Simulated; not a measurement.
## Geometry relaxation of MgAl2C2 (part 1 of 2)

System: MgAl2C2 (P-3m1, 5 atoms in the cell).
Method: DFT LDA, scalar-relativistic, plane waves, PAW, no spin polarisation.

The structure derives from an entry of the Crystallography Open Database. It belongs to a series of runs on one base structure; here: relaxed at 25 GPa. Figures and captions count atoms from 1; the log counts them from 0 in places.

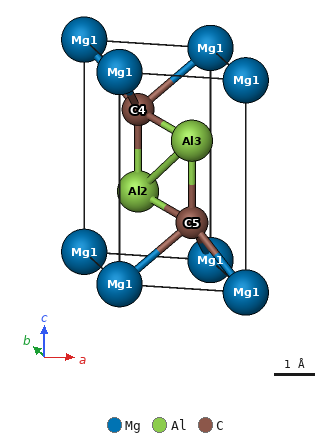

Figure 1. The input geometry (ball-and-stick view of the cell of the calculation, seen slightly off an axis; atoms are numbered from 1 in the order of the input). An atom can appear more than once, as a periodic image.

Summary:

| quantity | value |
| --- | --- |
| outcome | converged |
| space group (tolerance 0.01 Å) | P-3m1 (164) |
| electrons treated | 24 |
| free energy | −3413.4310 eV |
| Fermi energy | 10.489 eV |
| gap on the k-point mesh | 1.78 eV |
| pressure | 24.99 GPa |
| final volume | 48.38 Å³ |
| largest force (length of the vector) at the end | under 0.001 eV/Å |
| final cell | a = 3.231 Å, b = 3.231 Å, c = 5.351 Å, α = 90.00°, β = 90.00°, γ = 120.00° |
| hardware | 1 thread of Arm Neoverse V2, 24 GiB of memory available, shared host |
| wall time | 38 s |
| peak memory | 0.36 GiB |

Remarks:

The cell was relaxed to the target pressure of the input; what is minimised is then the enthalpy E + pV.

The input:
```yaml
crystal:
  lattice:
    - [3.3028183558, 0.0, 0.0]
    - [-1.6514091779, 2.8603246002, 0.0]
    - [0.0, 0.0, 5.5684694087]
  atoms:
    - { symbol: Mg, position: [0.0, 0.0, 0.0] }
    - { symbol: Al, position: [0.3333333333, 0.6666666667, 0.3485711207] }
    - { symbol: Al, position: [0.6666666667, 0.3333333333, 0.6514288793] }
    - { symbol: C, position: [0.3333333333, 0.6666666667, 0.7345168812] }
    - { symbol: C, position: [0.6666666667, 0.3333333333, 0.2654831188] }
basis:
  ecutwfc: 420
kpoints:
  mp_grid: { grid: [12, 12, 6] }
hamiltonian:
  xc: lda
scf:
  occupations: { method: fixed }
output:
  forces: true
  stress: true
  eigenvalues: true
relax:
  adjacent_minimum: "off"
  f_tol: 0.001
  max_steps: 60
  cell: { stress_tol: 0.02, p_target: 25.0 }
```

Run as:
```bash
dft run input.yaml --threads 1 --pin off --max-ram 3072MiB --backend cpu --events-out ev --progress --plain --runs-dir out
```

What the program printed:
```
Engine: dft, aarch64-unknown-linux-gnu
Pseudopotentials: kind: paw
Pseudopotential: Mg, paw, valence charge 10, recommended cutoff 420 eV (normal), Mg.paw
Pseudopotential: Al, paw, valence charge 3, recommended cutoff 420 eV (normal), Al.paw
Pseudopotential: C, paw, valence charge 4, recommended cutoff 420 eV (normal), C.paw
Functional definition: SPW92
  exchange = slater_x
  correlation = pw_c
Crystal: 5 atoms, lattice volume = 52.606 Å³
Basis set: ecut = 420 eV, 1051 PW (Γ)
Bands: 17, of which v1, the nominal top of the filled ones, is band 12 counted from 1 (11 counted from 0)
Symmetry: 12 space group operations
Space group: P-3m1 (ITA 164), of the structure as read, at distance tolerance 3.7e-5 Å
k-points: 100 of 864
Non-local potential: Mg, projectors of the file, l = 0: 3, l = 1: 2, l = 2: 1
Non-local potential: Al, projectors of the file, l = 0: 2, l = 1: 2, l = 2: 1
Non-local potential: C, projectors of the file, l = 0: 2, l = 1: 2, l = 2: 1
PAW form: soft (Blöchl's): semilocal exchange-correlation on the pseudo side does not see the compensation charge
PAW frozen core: Mg, regenerated for the run's functional, and the local potential with it (the file was generated under x = pbe(κ = 0.804, μ = 0.2195149727645171), c = pbe(β = 0.06672455060314922))
PAW frozen core: Al, regenerated for the run's functional, and the local potential with it (the file was generated under x = pbe(κ = 0.804, μ = 0.2195149727645171), c = pbe(β = 0.06672455060314922))
PAW frozen core: C, regenerated for the run's functional, and the local potential with it (the file was generated under x = pbe(κ = 0.804, μ = 0.2195149727645171), c = pbe(β = 0.06672455060314922))
PAW one-centre angular grid: Mg, 110 points (default); XC on 64 Gauss nodes
PAW one-centre angular grid: Al, 110 points (default); XC on 64 Gauss nodes
PAW one-centre angular grid: C, 110 points (default); XC on 64 Gauss nodes
Initial density: superposition of atomic densities (neutral atoms: chi_scale 0, normalization atom), corrected by the library's trained network
Initial wavefunctions: pseudopotential atomic-orbital guess
Functional: x = slater, c = lda
SCF iter   1: F=—  HF=-3413.863070 eV  |F-HF|=—  |Δ(HF+E_count)|=         —  Δρ=7.10e-3  dr2=2.41e-2  ethr=1.77e-3  ⟨swp⟩=4.8  Hψ=8080  notcnv=0  defer=289
preconditioner: auto → none  [insulator: Δε(μ)=1.751 eV  Ē_g=10.706 eV  n_scr=10 (ndim 8)  ℏωp=20.5 eV  f_vac=0.000  ε∞_Penn≈4.7]
SCF iter   2: F=—  HF=-3413.852990 eV  |F-HF|=—  |Δ(HF+E_count)|=   1.01e-2  Δρ=3.24e-3  dr2=3.50e-3  ethr=1.01e-4  ⟨swp⟩=2.7  Hψ=3701  notcnv=0  defer=297
SCF iter   3: F=—  HF=-3413.851844 eV  |F-HF|=—  |Δ(HF+E_count)|=   1.15e-3  Δρ=1.18e-3  dr2=5.96e-4  ethr=1.46e-5  ⟨swp⟩=2.1  Hψ=2530  notcnv=0  defer=297
SCF iter   4: F=—  HF=-3413.851675 eV  |F-HF|=—  |Δ(HF+E_count)|=   1.69e-4  Δρ=4.51e-4  dr2=1.58e-4  ethr=2.48e-6  ⟨swp⟩=2.0  Hψ=2290  notcnv=0  defer=297
SCF iter   5: F=—  HF=-3413.851627 eV  |F-HF|=—  |Δ(HF+E_count)|=   4.77e-5  Δρ=1.24e-4  dr2=4.16e-6  ethr=6.59e-7  ⟨swp⟩=2.1  Hψ=2077  notcnv=0  defer=117
SCF iter   6: F=—  HF=-3413.851626 eV  |F-HF|=—  |Δ(HF+E_count)|=   6.89e-7  Δρ=1.93e-5  dr2=9.21e-8  ethr=4.17e-10  ⟨swp⟩=8.4  Hψ=11210  notcnv=0
SCF iter   7: F=-3413.851626 eV  HF=-3413.851626 eV  |F-HF|=5.71e-10  |Δ(HF+E_count)|=   1.65e-8  Δρ=2.97e-6  dr2=2.04e-9  ethr=3.84e-10  ⟨swp⟩=2.0  Hψ=5914  notcnv=0
SCF 1 converged in 7 iterations: F = -3413.851626 eV  dr2 = 2.04e-9
  greatest PAW one-centre occupation: 1.000 electrons in one spin orbital (limit 2), on the Mg atom at site 0 (counted from 0), in its partial waves of l = 1
relax step   1: F+E_penalty+E_count = -3413.85162612 eV  Δ(F+E_penalty+E_count) = +0.000e0 eV  max|allowed force component| = 7.186e-5 eV/Å  Δτ_max = 0.0000 Å  P = +7.997 GPa  Ω = 52.606 Å³  (7 SCF iters, dr2 threshold 1.00e-7 eV, accepted)
Crystal: 5 atoms, lattice volume = 49.208 Å³
Basis set: ecut = 420 eV, 989 PW (Γ)
Initial density: handed on by an earlier stage of this run
Initial wavefunctions: those handed on with the density
iter 1 solved again at ethr=4.93e-4 eV; its pass at ethr=3.10e-3 eV (dr2=1.18e-1 eV) is discarded
SCF iter   1: F=—  HF=-3413.583092 eV  |F-HF|=—  |Δ(HF+E_count)|=         —  Δρ=1.28e-2  dr2=1.19e-1  ethr=4.93e-4  ⟨swp⟩=1.0  Hψ=9268  notcnv=0  defer=112
preconditioner: auto → none  [insulator: Δε(μ)=1.866 eV  Ē_g=11.240 eV  n_scr=10 (ndim 8)  ℏωp=21.2 eV  f_vac=0.000  ε∞_Penn≈4.5]
SCF iter   2: F=—  HF=-3413.553182 eV  |F-HF|=—  |Δ(HF+E_count)|=   2.99e-2  Δρ=5.07e-3  dr2=2.22e-2  ethr=4.93e-4  ⟨swp⟩=2.2  Hψ=2599  notcnv=0  defer=292
SCF iter   3: F=—  HF=-3413.546683 eV  |F-HF|=—  |Δ(HF+E_count)|=   6.50e-3  Δρ=1.59e-3  dr2=7.06e-4  ethr=9.25e-5  ⟨swp⟩=2.1  Hψ=2408  notcnv=0  defer=297
SCF iter   4: F=—  HF=-3413.546360 eV  |F-HF|=—  |Δ(HF+E_count)|=   3.24e-4  Δρ=6.07e-4  dr2=1.95e-4  ethr=2.94e-6  ⟨swp⟩=2.1  Hψ=2364  notcnv=0  defer=297
SCF iter   5: F=—  HF=-3413.546285 eV  |F-HF|=—  |Δ(HF+E_count)|=   7.49e-5  Δρ=8.67e-5  dr2=1.67e-6  ethr=8.12e-7  ⟨swp⟩=2.0  Hψ=2204  notcnv=0  defer=267
SCF iter   6: F=-3413.546284 eV  HF=-3413.546284 eV  |F-HF|=1.19e-10  |Δ(HF+E_count)|=   3.10e-7  Δρ=7.57e-6  dr2=1.25e-8  ethr=2.08e-9  ⟨swp⟩=9.0  Hψ=9441  notcnv=0
SCF 2 converged in 6 iterations: F = -3413.546284 eV  dr2 = 1.25e-8
relax step   2: F+E_penalty+E_count = -3413.54628431 eV  Δ(F+E_penalty+E_count) = +3.053e-1 eV  max|allowed force component| = 2.990e-1 eV/Å  Δτ_max = 0.0426 Å  P = +20.292 GPa  Ω = 49.208 Å³  energy of the carried Pulay correction = +6.500e-3 eV  (6 SCF iters, dr2 threshold 5.00e-7 eV, accepted)
Crystal: 5 atoms, lattice volume = 48.324 Å³
Basis set: ecut = 420 eV, 965 PW (Γ)
iter 1 solved again at ethr=8.74e-5 eV; its pass at ethr=3.10e-3 eV (dr2=2.10e-2 eV) is discarded
SCF iter   1: F=—  HF=-3413.434439 eV  |F-HF|=—  |Δ(HF+E_count)|=         —  Δρ=5.49e-3  dr2=2.10e-2  ethr=8.74e-5  ⟨swp⟩=1.0  Hψ=8661  notcnv=0  defer=241
preconditioner: auto → none  [insulator: Δε(μ)=1.853 eV  Ē_g=11.350 eV  n_scr=10 (ndim 8)  ℏωp=21.4 eV  f_vac=0.000  ε∞_Penn≈4.5]
SCF iter   2: F=—  HF=-3413.428349 eV  |F-HF|=—  |Δ(HF+E_count)|=   6.09e-3  Δρ=1.72e-3  dr2=2.94e-3  ethr=8.74e-5  ⟨swp⟩=2.2  Hψ=2593  notcnv=0  defer=297
SCF iter   3: F=—  HF=-3413.427445 eV  |F-HF|=—  |Δ(HF+E_count)|=   9.05e-4  Δρ=6.52e-4  dr2=1.49e-4  ethr=1.22e-5  ⟨swp⟩=2.2  Hψ=2329  notcnv=0  defer=297
SCF iter   4: F=—  HF=-3413.427371 eV  |F-HF|=—  |Δ(HF+E_count)|=   7.40e-5  Δρ=2.44e-4  dr2=4.84e-5  ethr=6.22e-7  ⟨swp⟩=2.0  Hψ=2244  notcnv=0  defer=276
SCF iter   5: F=—  HF=-3413.427353 eV  |F-HF|=—  |Δ(HF+E_count)|=   1.77e-5  Δρ=5.55e-5  dr2=6.71e-7  ethr=2.02e-7  ⟨swp⟩=2.0  Hψ=2162  notcnv=0  defer=242
SCF iter   6: F=-3413.427352 eV  HF=-3413.427352 eV  |F-HF|=3.49e-10  |Δ(HF+E_count)|=   3.32e-7  Δρ=4.54e-6  dr2=3.80e-9  ethr=2.08e-9  ⟨swp⟩=9.0  Hψ=9278  notcnv=0
SCF 3 converged in 6 iterations: F = -3413.427352 eV  dr2 = 3.80e-9
  greatest PAW one-centre occupation: 1.001 electrons in one spin orbital (limit 2), on the Mg atom at site 0 (counted from 0), in its partial waves of l = 1
relax step   3: F+E_penalty+E_count = -3413.42735249 eV  Δ(F+E_penalty+E_count) = +1.189e-1 eV  max|allowed force component| = 2.088e-2 eV/Å  Δτ_max = 0.0148 Å  P = +25.648 GPa  Ω = 48.324 Å³  energy of the carried Pulay correction = +8.362e-3 eV  (6 SCF iters, dr2 threshold 5.00e-7 eV, accepted)
Crystal: 5 atoms, lattice volume = 48.415 Å³
iter 1 solved again at ethr=1.16e-6 eV; its pass at ethr=3.10e-3 eV (dr2=2.77e-4 eV) is discarded
SCF iter   1: F=—  HF=-3413.441983 eV  |F-HF|=—  |Δ(HF+E_count)|=         —  Δρ=6.89e-4  dr2=2.85e-4  ethr=1.16e-6  ⟨swp⟩=2.9  Hψ=8716  notcnv=0  defer=277
preconditioner: auto → none  [insulator: Δε(μ)=1.773 eV  Ē_g=11.298 eV  n_scr=10 (ndim 8)  ℏωp=21.3 eV  f_vac=0.000  ε∞_Penn≈4.6]
SCF iter   2: F=—  HF=-3413.441894 eV  |F-HF|=—  |Δ(HF+E_count)|=   8.92e-5  Δρ=2.26e-4  dr2=3.08e-5  ethr=1.16e-6  ⟨swp⟩=2.0  Hψ=2515  notcnv=0  defer=294
SCF iter   3: F=—  HF=-3413.441884 eV  |F-HF|=—  |Δ(HF+E_count)|=   1.02e-5  Δρ=9.17e-5  dr2=2.73e-6  ethr=1.28e-7  ⟨swp⟩=2.1  Hψ=2168  notcnv=0  defer=286
SCF iter   4: F=—  HF=-3413.441883 eV  |F-HF|=—  |Δ(HF+E_count)|=   1.05e-6  Δρ=3.55e-5  dr2=1.29e-6  ethr=2.08e-9  ⟨swp⟩=8.9  Hψ=9575  notcnv=0
SCF iter   5: F=-3413.441883 eV  HF=-3413.441883 eV  |F-HF|=7.82e-9  |Δ(HF+E_count)|=   3.88e-7  Δρ=8.44e-6  dr2=1.51e-8  ethr=2.08e-9  ⟨swp⟩=4.0  Hψ=7243  notcnv=0
SCF 4 converged in 5 iterations: F = -3413.441883 eV  dr2 = 1.51e-8
relax step   4: F+E_penalty+E_count = -3413.44188251 eV  Δ(F+E_penalty+E_count) = -1.453e-2 eV  max|allowed force component| = 1.336e-2 eV/Å  Δτ_max = 0.0013 Å  P = +25.001 GPa  Ω = 48.415 Å³  energy of the carried Pulay correction = +8.157e-3 eV  (5 SCF iters, dr2 threshold 5.00e-7 eV, accepted)
Crystal: 5 atoms, lattice volume = 48.416 Å³
iter 1 solved again at ethr=1.48e-7 eV; its pass at ethr=3.10e-3 eV (dr2=3.56e-5 eV) is discarded
SCF iter   1: F=—  HF=-3413.442099 eV  |F-HF|=—  |Δ(HF+E_count)|=         —  Δρ=1.78e-4  dr2=3.84e-5  ethr=1.48e-7  ⟨swp⟩=1.4  Hψ=7496  notcnv=0  defer=100
preconditioner: auto → none  [insulator: Δε(μ)=1.780 eV  Ē_g=11.302 eV  n_scr=10 (ndim 8)  ℏωp=21.3 eV  f_vac=0.000  ε∞_Penn≈4.6]
SCF iter   2: F=—  HF=-3413.442093 eV  |F-HF|=—  |Δ(HF+E_count)|=   5.58e-6  Δρ=8.29e-5  dr2=1.36e-5  ethr=1.48e-7  ⟨swp⟩=2.0  Hψ=2168  notcnv=0  defer=100
SCF iter   3: F=—  HF=-3413.442089 eV  |F-HF|=—  |Δ(HF+E_count)|=   3.85e-6  Δρ=3.77e-5  dr2=4.16e-7  ethr=5.68e-8  ⟨swp⟩=2.0  Hψ=2083  notcnv=0  defer=100
SCF iter   4: F=—  HF=-3413.442087 eV  |F-HF|=—  |Δ(HF+E_count)|=   2.30e-6  Δρ=4.47e-6  dr2=5.59e-9  ethr=4.65e-11  ⟨swp⟩=6.3  Hψ=9869  notcnv=0
SCF iter   5: F=-3413.442087 eV  HF=-3413.442087 eV  |F-HF|=8.61e-10  |Δ(HF+E_count)|=  7.77e-10  Δρ=1.62e-6  dr2=1.22e-9  ethr=2.33e-11  ⟨swp⟩=2.1  Hψ=5694  notcnv=0
SCF 5 converged in 5 iterations: F = -3413.442087 eV  dr2 = 1.22e-9
relax step   5: F+E_penalty+E_count = -3413.44208690 eV  Δ(F+E_penalty+E_count) = -2.044e-4 eV  max|allowed force component| = 2.212e-2 eV/Å  Δτ_max = 0.0016 Å  P = +24.998 GPa  Ω = 48.416 Å³  energy of the carried Pulay correction = +8.153e-3 eV  (5 SCF iters, dr2 threshold 1.11e-8 eV, rejected (line search))
Crystal: 5 atoms, lattice volume = 48.417 Å³
iter 1 solved again at ethr=1.61e-8 eV; its pass at ethr=3.10e-3 eV (dr2=3.87e-6 eV) is discarded
SCF iter   1: F=—  HF=-3413.442320 eV  |F-HF|=—  |Δ(HF+E_count)|=         —  Δρ=7.26e-5  dr2=4.09e-6  ethr=1.61e-8  ⟨swp⟩=2.0  Hψ=7754  notcnv=0  defer=101
SCF iter   2: F=—  HF=-3413.442319 eV  |F-HF|=—  |Δ(HF+E_count)|=   3.01e-7  Δρ=3.42e-5  dr2=1.34e-6  ethr=1.61e-8  ⟨swp⟩=2.0  Hψ=2179  notcnv=0  defer=100
SCF iter   3: F=—  HF=-3413.442319 eV  |F-HF|=—  |Δ(HF+E_count)|=   1.83e-7  Δρ=1.87e-5  dr2=7.69e-8  ethr=5.59e-9  ⟨swp⟩=2.0  Hψ=2089  notcnv=0  defer=100
SCF iter   4: F=—  HF=-3413.442319 eV  |F-HF|=—  |Δ(HF+E_count)|=   1.70e-8  Δρ=3.55e-6  dr2=3.95e-9  ethr=3.20e-10  ⟨swp⟩=2.4  Hψ=2333  notcnv=0  defer=100
SCF iter   5: F=—  HF=-3413.442319 eV  |F-HF|=—  |Δ(HF+E_count)|=  9.02e-10  Δρ=7.73e-7  dr2=1.55e-10  ethr=1.65e-11  ⟨swp⟩=2.0  Hψ=2338  notcnv=0  defer=100
SCF iter   6: F=-3413.442319 eV  HF=-3413.442319 eV  |F-HF|=0.00e0  |Δ(HF+E_count)|=  2.59e-11  Δρ=8.48e-8  dr2=1.51e-12  ethr=1.00e-12  ⟨swp⟩=6.6  Hψ=9978  notcnv=0
SCF 6 converged in 6 iterations: F = -3413.442319 eV  dr2 = 1.51e-12
relax step   6: F+E_penalty+E_count = -3413.44231929 eV  Δ(F+E_penalty+E_count) = -4.368e-4 eV  max|allowed force component| = 4.501e-4 eV/Å  Δτ_max = 0.0006 Å  P = +24.997 GPa  Ω = 48.417 Å³  energy of the carried Pulay correction = +8.150e-3 eV  (6 SCF iters, accepted)
Initial wavefunctions: pseudopotential atomic-orbital guess (no wavefunctions were taken with the density)
iter 1 solved again at ethr=3.60e-8 eV; its pass at ethr=3.10e-3 eV (dr2=8.63e-6 eV) is discarded
SCF iter   1: F=—  HF=-3413.436812 eV  |F-HF|=—  |Δ(HF+E_count)|=         —  Δρ=2.90e-4  dr2=6.16e-6  ethr=3.60e-8  ⟨swp⟩=3.0  Hψ=12712  notcnv=0  defer=296
preconditioner: auto → none  [insulator: Δε(μ)=1.779 eV  Ē_g=11.303 eV  n_scr=10 (ndim 8)  ℏωp=21.3 eV  f_vac=0.000  ε∞_Penn≈4.6]
SCF iter   2: F=—  HF=-3413.436815 eV  |F-HF|=—  |Δ(HF+E_count)|=   3.52e-6  Δρ=1.40e-4  dr2=1.30e-6  ethr=2.57e-8  ⟨swp⟩=2.0  Hψ=2257  notcnv=0  defer=279
SCF iter   3: F=—  HF=-3413.436817 eV  |F-HF|=—  |Δ(HF+E_count)|=   1.10e-6  Δρ=4.39e-5  dr2=2.78e-7  ethr=5.41e-9  ⟨swp⟩=2.0  Hψ=2216  notcnv=0  defer=176
SCF iter   4: F=—  HF=-3413.436817 eV  |F-HF|=—  |Δ(HF+E_count)|=   4.01e-8  Δρ=2.76e-6  dr2=1.43e-9  ethr=1.16e-9  ⟨swp⟩=2.0  Hψ=2362  notcnv=0  defer=177
SCF iter   5: F=—  HF=-3413.436817 eV  |F-HF|=—  |Δ(HF+E_count)|=  4.10e-10  Δρ=8.95e-7  dr2=1.19e-9  ethr=5.96e-12  ⟨swp⟩=2.0  Hψ=2226  notcnv=0  defer=177
SCF iter   6: F=-3413.436817 eV  HF=-3413.436817 eV  |F-HF|=1.36e-12  |Δ(HF+E_count)|=  3.03e-10  Δρ=4.79e-8  dr2=1.10e-12  ethr=1.00e-12  ⟨swp⟩=10.4  Hψ=12635  notcnv=0
SCF 7 converged in 6 iterations: F = -3413.436817 eV  dr2 = 1.10e-12
relax step   7: F+E_penalty+E_count = -3413.43681662 eV  Δ(F+E_penalty+E_count) = +5.503e-3 eV  max|allowed force component| = 7.915e-4 eV/Å  Δτ_max = 0.0000 Å  P = +24.815 GPa  Ω = 48.417 Å³  stress off target by 1.93e-1 GPa  SCF on the basis re-selected at this cell (its energy is not comparable with the rows above)  (6 SCF iters)
basis re-selected at this cell: Δ(F+E_penalty+E_count) = +5.503e-3 eV, ΔP = -0.183 GPa vs the last step (what re-selecting the basis moved, of the pressure what is left beyond the Pulay correction that the steps carried, after the strain that the cell walked since its last selection, with what the two solves' SCF thresholds leave and, on support functions, any second-order correction that the steps lacked; it is no measure of the basis error at this ecutwfc). The dense FFT grid was sized anew with the basis: this SCF ran on 24×24×36 points, the steps before it on 24×24×40, so part of this shift can come from that change (see relax.cell in the input reference). This SCF's stress stands 1.93e-1 GPa from its target on what of the cell is left free (relax.cell.stress_tol is 2.00e-2 GPa) and its largest allowed force component is 7.91e-4 eV/Å (relax.f_tol is 1.00e-3 eV/Å): not within both, so this SCF does not close the relaxation
```
